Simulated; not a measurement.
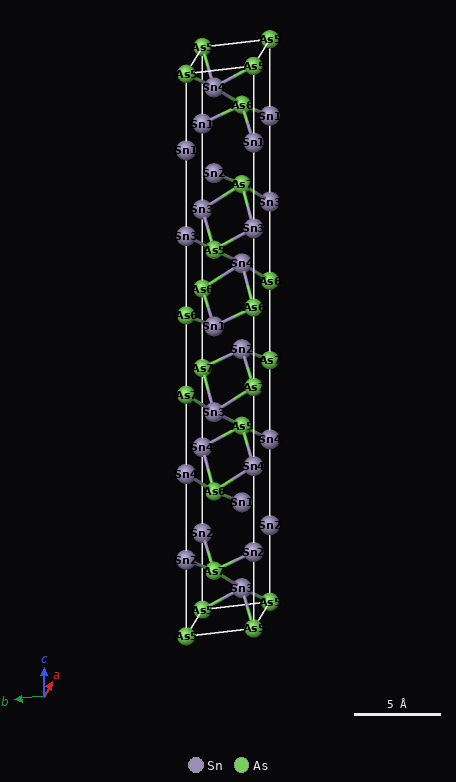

The input geometry (ball-and-stick view of the cell 3 times as large as that of the calculation, set on its symmetry axes, seen at an oblique angle; atoms are numbered from 1 in the order of the input). Near neighbours in the crystal (not all of them lie inside the picture): Sn has 3 As at 2.76 Å; Sn has 6 As at 2.85 to 2.99 Å; As has 6 Sn at 2.76 to 2.99 Å.

Geometry relaxation of Sn4As3 (part 1 of 2)

The run: geometry relaxation of Sn4As3 (R-3m, 7 atoms in the cell). Method and program: DFT PBEsol, scalar-relativistic, plane waves, PAW, no spin polarisation.

The structure derives from an entry of the Crystallography Open Database. Figures and captions count atoms from 1; the log counts them from 0 in places.

### Input file
```yaml
crystal:
  lattice:
    - [2.0466559057, 1.1816373381, 11.8423096265]
    - [-2.0466559057, 1.1816373381, 11.8423096265]
    - [0.0, -2.3632746762, 11.8423096265]
  atoms:
    - { symbol: Sn, position: [0.8638981921, 0.8638981921, 0.8638981921] }
    - { symbol: Sn, position: [0.1361018079, 0.1361018079, 0.1361018079] }
    - { symbol: Sn, position: [0.7113515827, 0.7113515827, 0.7113515827] }
    - { symbol: Sn, position: [0.2886484173, 0.2886484173, 0.2886484173] }
    - { symbol: As, position: [0.0, 0.0, 0.0] }
    - { symbol: As, position: [0.5705934532, 0.5705934532, 0.5705934532] }
    - { symbol: As, position: [0.4294065468, 0.4294065468, 0.4294065468] }
basis:
  ecutwfc: 420
kpoints:
  mp_grid: { grid: [12, 12, 12] }
hamiltonian:
  xc: pbesol
scf:
  occupations: { method: gaussian, width: 0.1 }
output:
  forces: true
  stress: true
  eigenvalues: true
relax:
  adjacent_minimum: "off"
  f_tol: 0.005
  max_steps: 80
  cell: { stress_tol: 0.05 }
```

Run as:
```bash
dft run input.yaml --threads 8 --pin off --max-ram 22528MiB --backend cpu --events-out ev --progress --plain --runs-dir out
```

### Output
```
basis.fft_grid_basis auto: the FFT boxes are laid along the combinations [[1, 0, -1], [0, 1, -1], [0, 0, 1]] of the cell's own vectors, 4.093, 4.093 and 12.076 Å long. The dense box has 30×30×81 points. Along the cell's own vectors, as sized, it would have 81×81×81, 7.29 times as many. Of the 12 symmetry operations that the crystal satisfies within crystal.symmetry.tolerance (time reversal apart; of a slab, those that keep its plane) the dense box along the cell's own vectors carries 12, and the one as laid loses 8 of those. basis.fft_grid_basis: typed keeps the cell's own vectors: state it where this run's energies or levels are differenced outside the engine with another run's, or held beside a run that keeps those vectors.
Engine: dft, x86_64-unknown-linux-gnu
Pseudopotentials: kind: paw
Pseudopotential: Sn, paw, valence charge 14, recommended cutoff 420 eV (normal), Sn.paw
Pseudopotential: As, paw, valence charge 15, recommended cutoff 420 eV (normal), As.paw
Functional definition: PBEsol
  exchange = pbesol_x
  correlation = pbesol_c
Crystal: 7 atoms, lattice volume = 171.837 Å³
Basis set: ecut = 420 eV, 3363 PW (Γ), FFT grids on a1−a3, a2−a3, a3, exchange–correlation on 60×60×162 points (8 copies of the dense FFT grid, shifted against one another)
Bands: 61, of which v1, the nominal top of the filled ones, is band 51 counted from 1 (50 counted from 0)
Symmetry: 12 space group operations
Space group: R-3m (ITA 166), of the structure as read, at distance tolerance 5.6e-5 Å
k-points: 189 of 1728
Non-local potential: Sn, projectors of the file, l = 0: 2, l = 1: 2, l = 2: 2, l = 3: 2
Non-local potential: As, projectors of the file, l = 0: 2, l = 1: 2, l = 2: 3, l = 3: 1
PAW form: soft (Blöchl's): semilocal exchange-correlation on the pseudo side does not see the compensation charge
PAW frozen core: Sn, regenerated for the run's functional, and the local potential with it (the file was generated under x = pbe(κ = 0.804, μ = 0.2195149727645171), c = pbe(β = 0.06672455060314922))
PAW frozen core: As, regenerated for the run's functional, and the local potential with it (the file was generated under x = pbe(κ = 0.804, μ = 0.2195149727645171), c = pbe(β = 0.06672455060314922))
PAW one-centre angular grid: Sn, 590 points (default); XC on 64 Gauss nodes
PAW one-centre angular grid: As, 590 points (default); XC on 64 Gauss nodes
Initial density: superposition of atomic densities (neutral atoms: chi_scale 0, normalization atom), corrected by the library's trained network
Initial wavefunctions: pseudopotential atomic-orbital guess
Functional: x = pbesol(κ = 0.804, μ = 0.12345679012345678), c = pbesol(β = 0.046)
SCF iter   1: F=—  HF=-38238.823714 eV  |F-HF|=—  |Δ(HF+E_count)|=         —  Δρ=2.66e-3  dr2=2.17e-2  ethr=1.77e-3  ⟨swp⟩=6.8  Hψ=45400  notcnv=0  defer=25
preconditioner: auto → Kerker (q_TF=auto, 2.497 Å⁻¹)  [metal: Δε(μ)=0.004 eV  Ē_g=17.477 eV  σ=0.100 eV  W_gap=0.02  n_scr=44 (ndim 8)  ℏωp=23.9 eV  f_vac=0.001  D(μ)=2.50/eV (n_scr^D=6)]
SCF iter   2: F=—  HF=-38238.813617 eV  |F-HF|=—  |Δ(HF+E_count)|=   1.01e-2  Δρ=1.77e-3  dr2=7.27e-3  ethr=2.15e-5  ⟨swp⟩=2.6  Hψ=23203  notcnv=0  defer=40
SCF iter   3: F=—  HF=-38238.811883 eV  |F-HF|=—  |Δ(HF+E_count)|=   1.73e-3  Δρ=6.25e-4  dr2=1.00e-3  ethr=7.20e-6  ⟨swp⟩=2.0  Hψ=17507  notcnv=0  defer=40
SCF iter   4: F=—  HF=-38238.811513 eV  |F-HF|=—  |Δ(HF+E_count)|=   3.70e-4  Δρ=3.32e-4  dr2=2.00e-4  ethr=9.93e-7  ⟨swp⟩=2.0  Hψ=20368  notcnv=0  defer=40
SCF iter   5: F=—  HF=-38238.811507 eV  |F-HF|=—  |Δ(HF+E_count)|=   6.19e-6  Δρ=1.65e-4  dr2=3.86e-5  ethr=1.98e-7  ⟨swp⟩=2.0  Hψ=17538  notcnv=0  defer=40
SCF iter   6: F=—  HF=-38238.811484 eV  |F-HF|=—  |Δ(HF+E_count)|=   2.25e-5  Δρ=3.51e-5  dr2=3.90e-6  ethr=3.82e-8  ⟨swp⟩=2.0  Hψ=20352  notcnv=0  defer=40
SCF iter   7: F=—  HF=-38238.811485 eV  |F-HF|=—  |Δ(HF+E_count)|=   2.30e-7  Δρ=1.42e-5  dr2=5.19e-7  ethr=3.86e-9  ⟨swp⟩=3.0  Hψ=20809  notcnv=0  defer=40
SCF iter   8: F=-38238.811484 eV  HF=-38238.811485 eV  |F-HF|=8.91e-8  |Δ(HF+E_count)|=   7.92e-8  Δρ=5.92e-6  dr2=7.87e-8  ethr=9.90e-11  ⟨swp⟩=10.2  Hψ=52595  notcnv=0
SCF 1 converged in 8 iterations: F = -38238.811484 eV  dr2 = 7.87e-8
  greatest PAW one-centre occupation: 0.999 electrons in one spin orbital (limit 2), on the As atom at site 6 (counted from 0), in its partial waves of l = 2
relax step   1: F+E_penalty+E_count = -38238.81148445 eV  Δ(F+E_penalty+E_count) = +0.000e0 eV  max|allowed force component| = 3.843e-2 eV/Å  Δτ_max = 0.0000 Å  P = +0.207 GPa  Ω = 171.837 Å³  (8 SCF iters, dr2 threshold 1.00e-7 eV, accepted)
Crystal: 7 atoms, lattice volume = 172.870 Å³
Basis set: ecut = 420 eV, 3383 PW (Γ), FFT grids on a1−a3, a2−a3, a3, exchange–correlation on 60×60×162 points (8 copies of the dense FFT grid, shifted against one another)
Initial density: handed on by an earlier stage of this run
Initial wavefunctions: those handed on with the density
iter 1 solved again at ethr=1.05e-6 eV; its pass at ethr=3.10e-3 eV (dr2=1.06e-3 eV) is discarded
SCF iter   1: F=—  HF=-38238.814270 eV  |F-HF|=—  |Δ(HF+E_count)|=         —  Δρ=5.72e-4  dr2=1.07e-3  ethr=1.05e-6  ⟨swp⟩=2.2  Hψ=66148  notcnv=0
preconditioner: auto → Kerker (q_TF=auto, 2.495 Å⁻¹)  [metal: Δε(μ)=0.001 eV  Ē_g=17.479 eV  σ=0.100 eV  W_gap=0.01  n_scr=50 (ndim 8)  ℏωp=23.8 eV  f_vac=0.000  D(μ)=2.48/eV (n_scr^D=6)]
SCF iter   2: F=—  HF=-38238.814181 eV  |F-HF|=—  |Δ(HF+E_count)|=   8.90e-5  Δρ=3.78e-4  dr2=6.02e-4  ethr=1.05e-6  ⟨swp⟩=1.0  Hψ=11529  notcnv=0
SCF iter   3: F=—  HF=-38238.814078 eV  |F-HF|=—  |Δ(HF+E_count)|=   1.03e-4  Δρ=7.25e-5  dr2=3.59e-5  ethr=5.96e-7  ⟨swp⟩=2.0  Hψ=13456  notcnv=0
SCF iter   4: F=—  HF=-38238.814075 eV  |F-HF|=—  |Δ(HF+E_count)|=   2.30e-6  Δρ=3.71e-5  dr2=8.23e-6  ethr=3.55e-8  ⟨swp⟩=2.2  Hψ=20352  notcnv=0
SCF iter   5: F=—  HF=-38238.814074 eV  |F-HF|=—  |Δ(HF+E_count)|=   1.08e-6  Δρ=1.44e-5  dr2=1.41e-6  ethr=8.15e-9  ⟨swp⟩=2.0  Hψ=20891  notcnv=0
SCF iter   6: F=-38238.814074 eV  HF=-38238.814074 eV  |F-HF|=1.57e-7  |Δ(HF+E_count)|=   1.59e-8  Δρ=5.94e-6  dr2=2.33e-7  ethr=6.93e-10  ⟨swp⟩=5.7  Hψ=40090  notcnv=0
SCF 2 converged in 6 iterations: F = -38238.814074 eV  dr2 = 2.33e-7
relax step   2: F+E_penalty+E_count = -38238.81407411 eV  Δ(F+E_penalty+E_count) = -2.590e-3 eV  max|allowed force component| = 5.639e-2 eV/Å  Δτ_max = 0.0102 Å  P = -0.198 GPa  Ω = 172.870 Å³  energy of the carried Pulay correction = -2.324e-4 eV  (6 SCF iters, dr2 threshold 7.00e-7 eV, accepted)
Crystal: 7 atoms, lattice volume = 172.561 Å³
iter 1 solved again at ethr=2.26e-7 eV; its pass at ethr=3.10e-3 eV (dr2=2.29e-4 eV) is discarded
SCF iter   1: F=—  HF=-38238.816276 eV  |F-HF|=—  |Δ(HF+E_count)|=         —  Δρ=3.98e-4  dr2=2.04e-4  ethr=2.26e-7  ⟨swp⟩=3.0  Hψ=55644  notcnv=0
preconditioner: auto → Kerker (q_TF=auto, 2.495 Å⁻¹)  [metal: Δε(μ)=0.003 eV  Ē_g=17.487 eV  σ=0.100 eV  W_gap=0.02  n_scr=50 (ndim 8)  ℏωp=23.8 eV  f_vac=0.000  D(μ)=2.46/eV (n_scr^D=6)]
SCF iter   2: F=—  HF=-38238.816251 eV  |F-HF|=—  |Δ(HF+E_count)|=   2.51e-5  Δρ=2.34e-4  dr2=9.31e-5  ethr=2.02e-7  ⟨swp⟩=1.0  Hψ=11529  notcnv=0
SCF iter   3: F=—  HF=-38238.816234 eV  |F-HF|=—  |Δ(HF+E_count)|=   1.67e-5  Δρ=4.24e-5  dr2=7.71e-6  ethr=9.22e-8  ⟨swp⟩=2.3  Hψ=14770  notcnv=0
SCF iter   4: F=—  HF=-38238.816232 eV  |F-HF|=—  |Δ(HF+E_count)|=   1.82e-6  Δρ=2.18e-5  dr2=2.03e-6  ethr=7.63e-9  ⟨swp⟩=2.0  Hψ=21052  notcnv=0
SCF iter   5: F=-38238.816232 eV  HF=-38238.816232 eV  |F-HF|=2.26e-7  |Δ(HF+E_count)|=   3.65e-7  Δρ=9.89e-6  dr2=3.78e-7  ethr=6.03e-10  ⟨swp⟩=7.0  Hψ=49908  notcnv=0
SCF 3 converged in 5 iterations: F = -38238.816232 eV  dr2 = 3.78e-7
relax step   3: F+E_penalty+E_count = -38238.81623158 eV  Δ(F+E_penalty+E_count) = -2.157e-3 eV  max|allowed force component| = 1.296e-2 eV/Å  Δτ_max = 0.0105 Å  P = -0.005 GPa  Ω = 172.561 Å³  energy of the carried Pulay correction = -1.630e-4 eV  (5 SCF iters, dr2 threshold 6.09e-7 eV, accepted)
Crystal: 7 atoms, lattice volume = 172.399 Å³
iter 1 solved again at ethr=1.79e-7 eV; its pass at ethr=3.10e-3 eV (dr2=1.80e-4 eV) is discarded
SCF iter   1: F=—  HF=-38238.816440 eV  |F-HF|=—  |Δ(HF+E_count)|=         —  Δρ=2.69e-4  dr2=1.86e-4  ethr=1.79e-7  ⟨swp⟩=3.0  Hψ=51972  notcnv=0
preconditioner: auto → Kerker (q_TF=auto, 2.496 Å⁻¹)  [metal: Δε(μ)=0.007 eV  Ē_g=17.489 eV  σ=0.100 eV  W_gap=0.04  n_scr=50 (ndim 8)  ℏωp=23.8 eV  f_vac=0.000  D(μ)=2.45/eV (n_scr^D=6)]
SCF iter   2: F=—  HF=-38238.816424 eV  |F-HF|=—  |Δ(HF+E_count)|=   1.61e-5  Δρ=1.56e-4  dr2=8.90e-5  ethr=1.79e-7  ⟨swp⟩=1.0  Hψ=11529  notcnv=0
SCF iter   3: F=—  HF=-38238.816414 eV  |F-HF|=—  |Δ(HF+E_count)|=   9.68e-6  Δρ=2.18e-5  dr2=8.75e-6  ethr=8.81e-8  ⟨swp⟩=1.3  Hψ=11607  notcnv=0
SCF iter   4: F=—  HF=-38238.816417 eV  |F-HF|=—  |Δ(HF+E_count)|=   2.99e-6  Δρ=1.42e-5  dr2=1.63e-6  ethr=8.66e-9  ⟨swp⟩=2.0  Hψ=18425  notcnv=0
SCF iter   5: F=—  HF=-38238.816417 eV  |F-HF|=—  |Δ(HF+E_count)|=   1.86e-7  Δρ=5.72e-6  dr2=2.58e-7  ethr=1.61e-9  ⟨swp⟩=2.0  Hψ=19958  notcnv=0
SCF iter   6: F=—  HF=-38238.816417 eV  |F-HF|=—  |Δ(HF+E_count)|=   2.77e-8  Δρ=3.17e-6  dr2=4.24e-8  ethr=2.55e-10  ⟨swp⟩=2.0  Hψ=14959  notcnv=0
SCF iter   7: F=-38238.816417 eV  HF=-38238.816417 eV  |F-HF|=1.03e-9  |Δ(HF+E_count)|=   1.16e-9  Δρ=8.59e-7  dr2=3.43e-9  ethr=1.04e-11  ⟨swp⟩=5.0  Hψ=35225  notcnv=0
SCF 4 converged in 7 iterations: F = -38238.816417 eV  dr2 = 3.43e-9
relax step   4: F+E_penalty+E_count = -38238.81641718 eV  Δ(F+E_penalty+E_count) = -1.856e-4 eV  max|allowed force component| = 5.514e-3 eV/Å  Δτ_max = 0.0067 Å  P = +0.020 GPa  Ω = 172.399 Å³  energy of the carried Pulay correction = -1.267e-4 eV  (7 SCF iters, dr2 threshold 1.05e-8 eV, accepted)
Crystal: 7 atoms, lattice volume = 172.472 Å³
iter 1 solved again at ethr=1.26e-8 eV; its pass at ethr=3.10e-3 eV (dr2=1.27e-5 eV) is discarded
SCF iter   1: F=—  HF=-38238.816413 eV  |F-HF|=—  |Δ(HF+E_count)|=         —  Δρ=5.77e-5  dr2=1.27e-5  ethr=1.26e-8  ⟨swp⟩=2.9  Hψ=53357  notcnv=0
preconditioner: auto → Kerker (q_TF=auto, 2.496 Å⁻¹)  [metal: Δε(μ)=0.009 eV  Ē_g=17.488 eV  σ=0.100 eV  W_gap=0.05  n_scr=50 (ndim 8)  ℏωp=23.8 eV  f_vac=0.000  D(μ)=2.45/eV (n_scr^D=6)]
SCF iter   2: F=—  HF=-38238.816414 eV  |F-HF|=—  |Δ(HF+E_count)|=   7.17e-7  Δρ=3.35e-5  dr2=6.39e-6  ethr=1.26e-8  ⟨swp⟩=1.0  Hψ=11529  notcnv=0
SCF iter   3: F=—  HF=-38238.816417 eV  |F-HF|=—  |Δ(HF+E_count)|=   3.81e-6  Δρ=5.33e-6  dr2=6.11e-7  ethr=6.33e-9  ⟨swp⟩=1.1  Hψ=11544  notcnv=0
SCF iter   4: F=—  HF=-38238.816417 eV  |F-HF|=—  |Δ(HF+E_count)|=   5.15e-8  Δρ=4.01e-6  dr2=1.16e-7  ethr=6.05e-10  ⟨swp⟩=2.0  Hψ=17710  notcnv=0
SCF iter   5: F=—  HF=-38238.816417 eV  |F-HF|=—  |Δ(HF+E_count)|=   1.42e-8  Δρ=1.48e-6  dr2=1.83e-8  ethr=1.15e-10  ⟨swp⟩=2.0  Hψ=18889  notcnv=0
SCF iter   6: F=—  HF=-38238.816417 eV  |F-HF|=—  |Δ(HF+E_count)|=   1.19e-9  Δρ=7.80e-7  dr2=2.50e-9  ethr=1.81e-11  ⟨swp⟩=2.0  Hψ=13917  notcnv=0
SCF iter   7: F=-38238.816417 eV  HF=-38238.816417 eV  |F-HF|=7.28e-11  |Δ(HF+E_count)|=  5.82e-11  Δρ=1.91e-7  dr2=1.74e-10  ethr=1.88e-12  ⟨swp⟩=4.5  Hψ=34174  notcnv=0
SCF 5 converged in 7 iterations: F = -38238.816417 eV  dr2 = 1.74e-10
relax step   5: F+E_penalty+E_count = -38238.81641726 eV  Δ(F+E_penalty+E_count) = -8.372e-8 eV  max|allowed force component| = 1.226e-3 eV/Å  Δτ_max = 0.0016 Å  P = +0.001 GPa  Ω = 172.472 Å³  energy of the carried Pulay correction = -1.432e-4 eV  (7 SCF iters, dr2 threshold 1.90e-9 eV, accepted)
Basis set: ecut = 420 eV, 3383 PW (Γ), FFT grids on a1−a3, a2−a3, a3, exchange–correlation on 60×60×180 points (8 copies of the dense FFT grid, shifted against one another)
Initial wavefunctions: pseudopotential atomic-orbital guess (no wavefunctions were taken with the density)
iter 1 solved again at ethr=5.26e-7 eV; its pass at ethr=3.10e-3 eV (dr2=5.32e-4 eV) is discarded
SCF iter   1: F=—  HF=-38238.816584 eV  |F-HF|=—  |Δ(HF+E_count)|=         —  Δρ=1.27e-5  dr2=4.22e-8  ethr=5.26e-7  ⟨swp⟩=2.8  Hψ=69409  notcnv=0
eigensolver tolerance schedule: the retry pair's looser diagonalisation over-reported the residual by 12597.13 of it (diagonalisation noise at an unbounded share of the residual, at the tolerance the schedule requests for it); recorded, not acted on — ethr = c·dr2/N_el stays at c = 1.0e-1
SCF iter   2: F=—  HF=-38238.816586 eV  |F-HF|=—  |Δ(HF+E_count)|=   2.52e-6  Δρ=6.61e-6  dr2=1.27e-8  ethr=4.18e-11  ⟨swp⟩=3.4  Hψ=27310  notcnv=0
SCF iter   3: F=—  HF=-38238.816586 eV  |F-HF|=—  |Δ(HF+E_count)|=   5.24e-8  Δρ=3.09e-6  dr2=2.77e-9  ethr=1.25e-11  ⟨swp⟩=2.7  Hψ=20675  notcnv=0
SCF iter   4: F=—  HF=-38238.816586 eV  |F-HF|=—  |Δ(HF+E_count)|=   1.31e-8  Δρ=2.18e-7  dr2=5.59e-11  ethr=1.00e-12  ⟨swp⟩=5.9  Hψ=53571  notcnv=0
SCF iter   5: F=-38238.816586 eV  HF=-38238.816586 eV  |F-HF|=1.46e-11  |Δ(HF+E_count)|=  7.28e-11  Δρ=9.52e-8  dr2=1.48e-11  ethr=1.00e-12  ⟨swp⟩=4.8  Hψ=40912  notcnv=0
SCF 6 converged in 5 iterations: F = -38238.816586 eV  dr2 = 1.48e-11
relax step   6: F+E_penalty+E_count = -38238.81658619 eV  Δ(F+E_penalty+E_count) = -1.689e-4 eV  max|allowed force component| = 1.239e-3 eV/Å  Δτ_max = 0.0000 Å  P = +0.002 GPa  Ω = 172.472 Å³  stress off target by 5.07e-3 GPa  SCF on the basis re-selected at this cell (its energy is not comparable with the rows above)  (5 SCF iters)
```

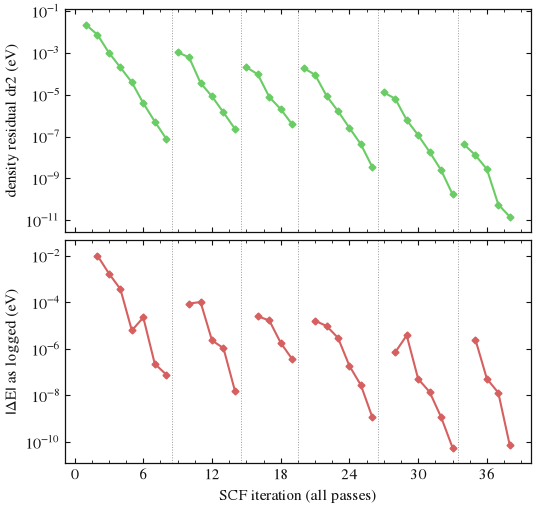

Convergence of the self-consistent field: density residual dr2 and size of the energy change against the SCF iteration. The dotted lines part the SCF passes of the relaxation: geometry steps, rejected trials and re-solves on a re-selected basis. The 6 passes take 5 to 8 iterations each, 38 in all.

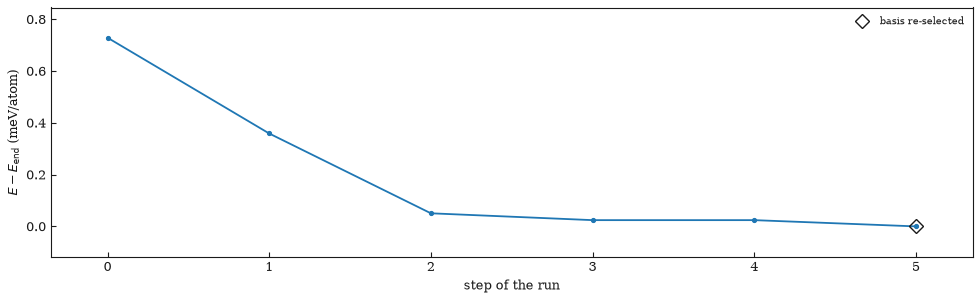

Progress of the relaxation, step by step (the first geometry is step 0 here and step 1 in the log).

Time and hardware: the PBEsol cell relaxation behind this (7 atoms in its input) took 62 s on 8 threads of Intel Xeon Platinum 8375C (Ice Lake), with a peak memory of 1.8 GiB. The host was shared, so the time is rough. The program was a development build.
